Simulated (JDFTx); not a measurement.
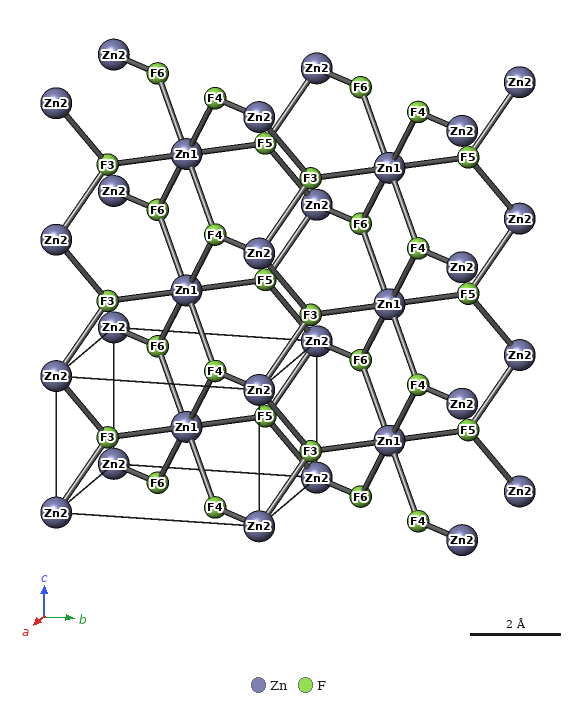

*The structure as given in the input (ball-and-stick view of the cell of the calculation, repeated 1 × 2 × 3, seen slightly off an axis; atoms are numbered from 1 in the order of the input).*

## ZnF2: geometry relaxation (part 1 of 2)

- system: ZnF2 (P4₂/mnm, 6 atoms in the cell)
- method: Kohn-Sham DFT of a periodic cell, PBEsol, PseudoDojo-SR-PBEsol-0.4.1-standard, no spin polarisation (JDFTx 1.7.0 (patched build))

The structure derives from an entry of the Crystallography Open Database.

Input file
```
include ZnF2.lattice
coords-type Lattice
include ZnF2.ionpos

ion-species pseudo/Zn.upf
ion-species pseudo/F.upf
elec-cutoff 42 336
elec-ex-corr gga-PBEsol
kpoint-folding 3 3 4
elec-smearing Fermi 0.0018374661
elec-n-bands 44
electronic-SCF nIterations 100 energyDiffThreshold 1e-09
electronic-minimize nIterations 30 energyDiffThreshold 1e-7
forces-output-coords Cartesian
lattice-minimize nIterations 40 energyDiffThreshold 1e-6

dump-name run.$VAR
dump End Ecomponents EigStats BandEigs Kpoints Forces Stress
```

File ZnF2.lattice
```
lattice \
    8.8907834711     0.0000000000     0.0000000000 \
    0.0000000000     8.8907834711     0.0000000000 \
    0.0000000000     0.0000000000     5.9220237294
```

File ZnF2.ionpos
```
ion Zn     0.5000000000     0.5000000000     0.5000000000 1
ion Zn     0.0000000000     0.0000000000     0.0000000000 1
ion F      0.8024000000     0.1976000000     0.5000000000 1
ion F      0.6976000000     0.6976000000     0.0000000000 1
ion F      0.1976000000     0.8024000000     0.5000000000 1
ion F      0.3024000000     0.3024000000     0.0000000000 1
```

Hardware: 2 threads of Arm Neoverse V2, 24 GiB of memory available, shared host.

Run as:
```bash
jdftx -c 2 -i ZnF2.in -o ZnF2.out
```

Log
```
*************** JDFTx 1.7.0 (patched build) ***************

Input parsed successfully to the following command list (including defaults):

basis kpoint-dependent
coords-type Lattice
core-overlap-check vector
coulomb-interaction Periodic
davidson-band-ratio 1.1
dump End Forces BandEigs EigStats Ecomponents Stress Kpoints
dump-name run.$VAR
elec-cutoff 42 336
elec-eigen-algo Davidson
elec-ex-corr gga-PBEsol
elec-n-bands 44 1
elec-smearing Fermi 0.00183747
electronic-minimize  \
	dirUpdateScheme      FletcherReeves \
	linminMethod         DirUpdateRecommended \
	nIterations          30 \
	history              15 \
	knormThreshold       0 \
	maxThreshold         no \
	energyDiffThreshold  1e-07 \
	nEnergyDiff          2 \
	convergeAll          no \
	alphaTstart          1 \
	alphaTmin            1e-10 \
	updateTestStepSize   yes \
	alphaTreduceFactor   0.1 \
	alphaTincreaseFactor 3 \
	nAlphaAdjustMax      3 \
	wolfeEnergy          0.0001 \
	wolfeGradient        0.9 \
	abortOnFailedStep    no \
	fdTest               no
electronic-scf  \
	nIterations	100 \
	energyDiffThreshold	1e-09 \
	residualThreshold	1e-07 \
	mixFraction	0.5 \
	qMetric	0.8 \
	history	10 \
	nEigSteps	2 \
	eigDiffThreshold	1e-08 \
	mixedVariable	Density \
	qKerker	0.8 \
	qKappa	-1 \
	verbose	no \
	mixFractionMag	1.5
exchange-regularization WignerSeitzTruncated
fluid None
fluid-ex-corr lda-TF lda-PZ
fluid-gummel-loop 10 1.000000e-05
fluid-minimize  \
	dirUpdateScheme      PolakRibiere \
	linminMethod         DirUpdateRecommended \
	nIterations          100 \
	history              15 \
	knormThreshold       0 \
	maxThreshold         no \
	energyDiffThreshold  0 \
	nEnergyDiff          2 \
	convergeAll          no \
	alphaTstart          1 \
	alphaTmin            1e-10 \
	updateTestStepSize   yes \
	alphaTreduceFactor   0.1 \
	alphaTincreaseFactor 3 \
	nAlphaAdjustMax      3 \
	wolfeEnergy          0.0001 \
	wolfeGradient        0.9 \
	abortOnFailedStep    no \
	fdTest               no
fluid-solvent H2O 55.338 ScalarEOS \
	epsBulk 78.4 \
	pMol 0.92466 \
	epsInf 1.77 \
	Pvap 1.06736e-10 \
	sigmaBulk 4.62e-05 \
	Rvdw 2.61727 \
	Res 1.42 \
	tauNuc 343133 \
	poleEl 15 7 1
forces-output-coords Cartesian
ion Zn   0.500000000000000   0.500000000000000   0.500000000000000 1
ion Zn   0.000000000000000   0.000000000000000   0.000000000000000 1
ion F   0.802400000000000   0.197600000000000   0.500000000000000 1
ion F   0.697600000000000   0.697600000000000   0.000000000000000 1
ion F   0.197600000000000   0.802400000000000   0.500000000000000 1
ion F   0.302400000000000   0.302400000000000   0.000000000000000 1
ion-species pseudo/Zn.upf
ion-species pseudo/F.upf
ion-width 0
ionic-minimize  \
	dirUpdateScheme      L-BFGS \
	linminMethod         DirUpdateRecommended \
	nIterations          0 \
	history              15 \
	knormThreshold       0.0001 \
	maxThreshold         no \
	energyDiffThreshold  1e-06 \
	nEnergyDiff          2 \
	convergeAll          no \
	alphaTstart          1 \
	alphaTmin            1e-10 \
	updateTestStepSize   yes \
	alphaTreduceFactor   0.1 \
	alphaTincreaseFactor 3 \
	nAlphaAdjustMax      3 \
	wolfeEnergy          0.0001 \
	wolfeGradient        0.9 \
	abortOnFailedStep    no \
	fdTest               no
kpoint   0.000000000000   0.000000000000   0.000000000000  1.00000000000000
kpoint-folding 3 3 4
latt-move-scale 1 1 1
latt-scale 1 1 1
lattice  \
	   8.890783471100001    0.000000000000000    0.000000000000000  \
	   0.000000000000000    8.890783471100001    0.000000000000000  \
	   0.000000000000000    0.000000000000000    5.922023729400000
lattice-minimize  \
	dirUpdateScheme      L-BFGS \
	linminMethod         DirUpdateRecommended \
	nIterations          40 \
	history              15 \
	knormThreshold       0 \
	maxThreshold         no \
	energyDiffThreshold  1e-06 \
	nEnergyDiff          2 \
	convergeAll          no \
	alphaTstart          1 \
	alphaTmin            1e-10 \
	updateTestStepSize   yes \
	alphaTreduceFactor   0.1 \
	alphaTincreaseFactor 3 \
	nAlphaAdjustMax      3 \
	wolfeEnergy          0.0001 \
	wolfeGradient        0.9 \
	abortOnFailedStep    no \
	fdTest               no
lcao-params -1 1e-06 0.00183747
pcm-variant GLSSA13
perturb-minimize  \
	nIterations            0 \
	algorithm              MINRES \
	residualTol            0.0001 \
	residualDiffThreshold  0.0001 \
	CGBypass               no \
	recomputeResidual      no
spintype no-spin
subspace-rotation-factor 1 yes
symmetries automatic
symmetry-threshold 0.0001

---------- Setting up symmetries ----------

Found 16 point-group symmetries of the bravais lattice
Found 16 space-group symmetries with basis
Applied RMS atom displacement 0 bohrs to make symmetries exact.

---------- Initializing the Grid ----------
R =
[      8.89078            0            0  ]
[            0      8.89078            0  ]
[            0            0      5.92202  ]
unit cell volume = 468.112
G =
[   0.706708          0          0  ]
[          0   0.706708          0  ]
[          0          0    1.06099  ]
Minimum fftbox size, Smin = [  76  76  52  ]
Chosen fftbox size, S = [  80  80  54  ]

---------- Initializing tighter grid for wavefunction operations ----------
R =
[      8.89078            0            0  ]
[            0      8.89078            0  ]
[            0            0      5.92202  ]
unit cell volume = 468.112
G =
[   0.706708          0          0  ]
[          0   0.706708          0  ]
[          0          0    1.06099  ]
Minimum fftbox size, Smin = [  52  52  36  ]
Chosen fftbox size, S = [  54  54  36  ]

---------- Exchange Correlation functional ----------
Initalized PBEsol GGA exchange.
Initalized PBEsol GGA correlation.

---------- Setting up pseudopotentials ----------
Width of ionic core gaussian charges (only for fluid interactions / plotting) set to 0

Reading pseudopotential file 'pseudo/Zn.upf':
  'Zn' pseudopotential, 'PBESOL' functional
  Generated using ONCVPSP code by D. R. Hamann
  20 valence electrons, 4 orbitals, 6 projectors, 1001 radial grid points, with lMax = 2
    3S    l: 0   occupation:  2.0   eigenvalue: -4.737836
    3P    l: 1   occupation:  6.0   eigenvalue: -3.059602
    3D    l: 2   occupation: 10.0   eigenvalue: -0.373698
    4S    l: 0   occupation:  2.0   eigenvalue: -0.220431
  Core radius for overlap checks: 1.79 bohrs.

Reading pseudopotential file 'pseudo/F.upf':
  'F' pseudopotential, 'PBESOL' functional
  Generated using ONCVPSP code by D. R. Hamann
  7 valence electrons, 2 orbitals, 5 projectors, 832 radial grid points, with lMax = 2
    2S    l: 0   occupation:  2.0   eigenvalue: -1.092210
    2P    l: 1   occupation:  5.0   eigenvalue: -0.406148
  Core radius for overlap checks: 1.56 bohrs.

Initialized 2 species with 6 total atoms.

Folded 1 k-points by 3x3x4 to 36 k-points.

---------- Setting up k-points, bands, fillings ----------
Reduced to 9 k-points under symmetry.
Computing the number of bands and number of electrons
Calculating initial fillings.
nElectrons:  68.000000   nBands: 44   nStates: 9

----- Setting up reduced wavefunction bases (one per k-point) -----
average nbasis = 6081.806 , ideal nbasis = 6085.807

---------- Setting up ewald sum ----------
Optimum gaussian width for ewald sums = 2.297920 bohr.
Real space sum over 891 unit cells with max indices [  4  4  5  ]
Reciprocal space sum over 2475 terms with max indices [  7  7  5  ]

---------- Allocating electronic variables ----------
Initializing wave functions:  linear combination of atomic orbitals
Note: number of bands (44) exceeds available atomic orbitals (36)
Zn pseudo-atom occupations:   s ( 2 2 )  p ( 6 )  d ( 10 )
F pseudo-atom occupations:   s ( 2 )  p ( 5 )
	FillingsUpdate:  mu: +0.345786753  nElectrons: 68.000000
LCAOMinimize: Iter:   0  F: -508.7024817514439974  |grad|_K:  5.469e-03  alpha:  1.000e+00
	FillingsUpdate:  mu: +0.287929151  nElectrons: 68.000000
LCAOMinimize: Iter:   1  F: -508.8583120555100550  |grad|_K:  5.374e-04  alpha:  4.921e-01  linmin: -3.215e-01  cgtest:  8.672e-01
LCAOMinimize: Encountered beta<0, resetting CG.
[... 6 lines of inner loops ...]
LCAOMinimize: Iter:   4  F: -508.8596316826141219  |grad|_K:  8.383e-07  alpha:  5.220e-01  linmin:  5.545e-05  cgtest: -5.247e-04
	FillingsUpdate:  mu: +0.285592289  nElectrons: 68.000000
LCAOMinimize: Iter:   5  F: -508.8596316878903281  |grad|_K:  3.303e-08  alpha:  8.620e-01  linmin:  1.298e-03  cgtest: -9.014e-03
LCAOMinimize: Converged (|Delta F|<1.000000e-06 for 2 iters).

--------- Lattice Minimization ---------

-------- Electronic minimization -----------
Will mix electronic density at each iteration.
	FillingsUpdate:  mu: +0.285592289  nElectrons: 68.000000
	FillingsUpdate:  mu: +0.275069703  nElectrons: 68.000000
SCF: Cycle:  0   F: -508.972071119196698   dF: -1.124e-01   |Residual|: 3.364e-01   |deigs|: 8.471e-02
	FillingsUpdate:  mu: +0.268574854  nElectrons: 68.000000
SCF: Cycle:  1   F: -509.058738203881489   dF: -8.667e-02   |Residual|: 3.871e-02   |deigs|: 3.057e-02
	FillingsUpdate:  mu: +0.270645067  nElectrons: 68.000000
SCF: Cycle:  2   F: -509.059176723503811   dF: -4.385e-04   |Residual|: 2.087e-02   |deigs|: 2.576e-03
	FillingsUpdate:  mu: +0.273404720  nElectrons: 68.000000
SCF: Cycle:  3   F: -509.059257835372875   dF: -8.111e-05   |Residual|: 8.227e-03   |deigs|: 3.108e-03
	FillingsUpdate:  mu: +0.273604329  nElectrons: 68.000000
SCF: Cycle:  4   F: -509.059302555256522   dF: -4.472e-05   |Residual|: 2.501e-03   |deigs|: 9.191e-04
	FillingsUpdate:  mu: +0.273990966  nElectrons: 68.000000
SCF: Cycle:  5   F: -509.059304566360652   dF: -2.011e-06   |Residual|: 1.443e-03   |deigs|: 5.402e-04
	FillingsUpdate:  mu: +0.274135323  nElectrons: 68.000000
SCF: Cycle:  6   F: -509.059305949187774   dF: -1.383e-06   |Residual|: 4.049e-04   |deigs|: 1.530e-04
	FillingsUpdate:  mu: +0.274167569  nElectrons: 68.000000
SCF: Cycle:  7   F: -509.059306092418524   dF: -1.432e-07   |Residual|: 1.903e-04   |deigs|: 7.432e-05
	FillingsUpdate:  mu: +0.274163122  nElectrons: 68.000000
SCF: Cycle:  8   F: -509.059306119408120   dF: -2.699e-08   |Residual|: 4.853e-05   |deigs|: 2.510e-05
	FillingsUpdate:  mu: +0.274164729  nElectrons: 68.000000
SCF: Cycle:  9   F: -509.059306124401814   dF: -4.994e-09   |Residual|: 2.879e-05   |deigs|: 7.821e-06
	FillingsUpdate:  mu: +0.274163457  nElectrons: 68.000000
SCF: Cycle: 10   F: -509.059306125730359   dF: -1.329e-09   |Residual|: 5.601e-06   |deigs|: 7.433e-06
	FillingsUpdate:  mu: +0.274163464  nElectrons: 68.000000
SCF: Cycle: 11   F: -509.059306126002753   dF: -2.724e-10   |Residual|: 7.911e-06   |deigs|: 3.830e-06
	FillingsUpdate:  mu: +0.274163312  nElectrons: 68.000000
SCF: Cycle: 12   F: -509.059306126097567   dF: -9.481e-11   |Residual|: 1.049e-06   |deigs|: 3.385e-06
SCF: Converged (|Delta E|<1.000000e-09 for 2 iters).

Setting wave functions to eigenvectors of Hamiltonian
# Lattice vectors:
R =
[      8.89078            0            0  ]
[            0      8.89078            0  ]
[            0            0      5.92202  ]
unit cell volume = 468.112

# Strain tensor in Cartesian coordinates:
[            0            0            0  ]
[            0            0            0  ]
[            0            0            0  ]

# Stress tensor in Cartesian coordinates [Eh/a0^3]:
[  8.28969e-06            0            0  ]
[            0  8.28969e-06            0  ]
[            0            0  2.19179e-05  ]

# Ionic positions in lattice coordinates:
ion Zn   0.500000000000000   0.500000000000000   0.500000000000000 1
ion Zn   0.000000000000000   0.000000000000000   0.000000000000000 1
ion F   0.802400000000000   0.197600000000000   0.500000000000000 1
ion F   0.697600000000000   0.697600000000000   0.000000000000000 1
ion F   0.197600000000000   0.802400000000000   0.500000000000000 1
ion F   0.302400000000000   0.302400000000000   0.000000000000000 1

# Forces in Cartesian coordinates:
force Zn  -0.000000000000000  -0.000000000000000  -0.000000000000000 1
force Zn   0.000000000000000   0.000000000000000   0.000000000000000 1
force F   0.001078944755929  -0.001078944755929   0.000000000000000 1
force F  -0.001078944755929  -0.001078944755929   0.000000000000000 1
force F  -0.001078944755929   0.001078944755929   0.000000000000000 1
force F   0.001078944755929   0.001078944755929   0.000000000000000 1

# Energy components:
   Eewald =     -279.9983087977399236
       EH =      195.9220578144613398
     Eloc =     -508.9325157142562830
      Enl =     -107.1781459514071315
      Exc =      -66.3143363387909375
 Exc_core =        7.1765211921073764
       KE =      250.2654216695278819
-------------------------------------
     Etot =     -509.0593061260975674
       TS =        0.0000000000000053
-------------------------------------
        F =     -509.0593061260975674

LatticeMinimize: Iter:   0  F: -509.059306126097567  |grad|_K:  3.400e-03

#--- Lowdin population analysis ---
# oxidation-state Zn +1.528 +1.528
# oxidation-state F -0.695 -0.695 -0.695 -0.695

-------- Electronic minimization -----------
Will mix electronic density at each iteration.
	FillingsUpdate:  mu: +0.274163312  nElectrons: 68.000000
	FillingsUpdate:  mu: +0.274433611  nElectrons: 68.000000
SCF: Cycle:  0   F: -509.059316893882112   dF: -2.890e-06   |Residual|: 8.027e-04   |deigs|: 3.251e-06
	FillingsUpdate:  mu: +0.274433510  nElectrons: 68.000000
SCF: Cycle:  1   F: -509.059317126504084   dF: -2.326e-07   |Residual|: 3.222e-04   |deigs|: 2.993e-05
	FillingsUpdate:  mu: +0.274428150  nElectrons: 68.000000
SCF: Cycle:  2   F: -509.059317164868446   dF: -3.836e-08   |Residual|: 5.254e-05   |deigs|: 1.525e-05
	FillingsUpdate:  mu: +0.274427118  nElectrons: 68.000000
SCF: Cycle:  3   F: -509.059317167427480   dF: -2.559e-09   |Residual|: 2.391e-05   |deigs|: 2.383e-06
	FillingsUpdate:  mu: +0.274426514  nElectrons: 68.000000
SCF: Cycle:  4   F: -509.059317167991821   dF: -5.643e-10   |Residual|: 7.069e-06   |deigs|: 1.748e-06
	FillingsUpdate:  mu: +0.274426441  nElectrons: 68.000000
SCF: Cycle:  5   F: -509.059317168133020   dF: -1.412e-10   |Residual|: 1.902e-06   |deigs|: 1.510e-06
SCF: Converged (|Delta E|<1.000000e-09 for 2 iters).

Setting wave functions to eigenvectors of Hamiltonian
LatticeMinimize: 	Wolfe criterion not satisfied: alpha: 1  (E-E0)/|gdotd0|: -0.955308  gdotd/gdotd0: 0.911973 (taking cubic step)

-------- Electronic minimization -----------
Will mix electronic density at each iteration.
	FillingsUpdate:  mu: +0.274426441  nElectrons: 68.000000
	FillingsUpdate:  mu: +0.274968243  nElectrons: 68.000000
SCF: Cycle:  0   F: -509.059335154711391   dF: -1.161e-05   |Residual|: 1.623e-03   |deigs|: 8.191e-06
	FillingsUpdate:  mu: +0.274967647  nElectrons: 68.000000
SCF: Cycle:  1   F: -509.059336048600983   dF: -8.939e-07   |Residual|: 6.355e-04   |deigs|: 6.216e-05
	FillingsUpdate:  mu: +0.274956760  nElectrons: 68.000000
SCF: Cycle:  2   F: -509.059336196179515   dF: -1.476e-07   |Residual|: 1.038e-04   |deigs|: 2.938e-05
	FillingsUpdate:  mu: +0.274954825  nElectrons: 68.000000
SCF: Cycle:  3   F: -509.059336206007515   dF: -9.828e-09   |Residual|: 4.683e-05   |deigs|: 3.064e-06
	FillingsUpdate:  mu: +0.274953722  nElectrons: 68.000000
SCF: Cycle:  4   F: -509.059336208179275   dF: -2.172e-09   |Residual|: 1.214e-05   |deigs|: 1.518e-06
	FillingsUpdate:  mu: +0.274953696  nElectrons: 68.000000
SCF: Cycle:  5   F: -509.059336208743275   dF: -5.640e-10   |Residual|: 5.119e-06   |deigs|: 7.652e-07
	FillingsUpdate:  mu: +0.274953562  nElectrons: 68.000000
SCF: Cycle:  6   F: -509.059336208900390   dF: -1.571e-10   |Residual|: 1.960e-06   |deigs|: 7.074e-07
SCF: Converged (|Delta E|<1.000000e-09 for 2 iters).

Setting wave functions to eigenvectors of Hamiltonian
# Lattice vectors:
R =
[      8.88907            0            0  ]
[            0      8.88907            0  ]
[            0            0        5.919  ]
unit cell volume = 467.693

# Strain tensor in Cartesian coordinates:
[ -0.000193089            0            0  ]
[            0 -0.000193089            0  ]
[            0            0 -0.000510491  ]

# Stress tensor in Cartesian coordinates [Eh/a0^3]:
[  4.29817e-06            0            0  ]
[            0  4.29817e-06            0  ]
[            0            0  1.57071e-05  ]

# Ionic positions in lattice coordinates:
ion Zn   0.500000000000000   0.500000000000000   0.500000000000000 1
ion Zn   0.000000000000000   0.000000000000000   0.000000000000000 1
ion F   0.802764081881141   0.197235918118858   0.500000000000000 1
ion F   0.697235918118859   0.697235918118859   0.000000000000000 1
ion F   0.197235918118858   0.802764081881141   0.500000000000000 1
ion F   0.302764081881142   0.302764081881142   0.000000000000000 1

# Forces in Cartesian coordinates:
force Zn   0.000000000000000   0.000000000000000   0.000000000000000 1
force Zn  -0.000000000000000  -0.000000000000000  -0.000000000000000 1
force F   0.000810135764392  -0.000810135764391  -0.000000000000000 1
force F  -0.000810135764391  -0.000810135764392   0.000000000000000 1
force F  -0.000810135764391   0.000810135764392   0.000000000000000 1
force F   0.000810135764391   0.000810135764392   0.000000000000000 1

# Energy components:
   Eewald =     -280.0453691845038406
       EH =      195.9066946916227323
     Eloc =     -508.8729066141244175
      Enl =     -107.1794203041996951
      Exc =      -66.3159879975404749
 Exc_core =        7.1765212212016092
       KE =      250.2711319786436945
-------------------------------------
     Etot =     -509.0593362089003904
       TS =        0.0000000000000053
-------------------------------------
        F =     -509.0593362089003904

LatticeMinimize: Iter:   1  F: -509.059336208900390  |grad|_K:  2.506e-03  alpha:  3.000e+00  linmin: -3.389e-01
```

The PBEsol cell relaxation behind this (6 atoms in its input) needed 2.3 min of wall time on 2 threads of Arm Neoverse V2. The machine was shared with other jobs.
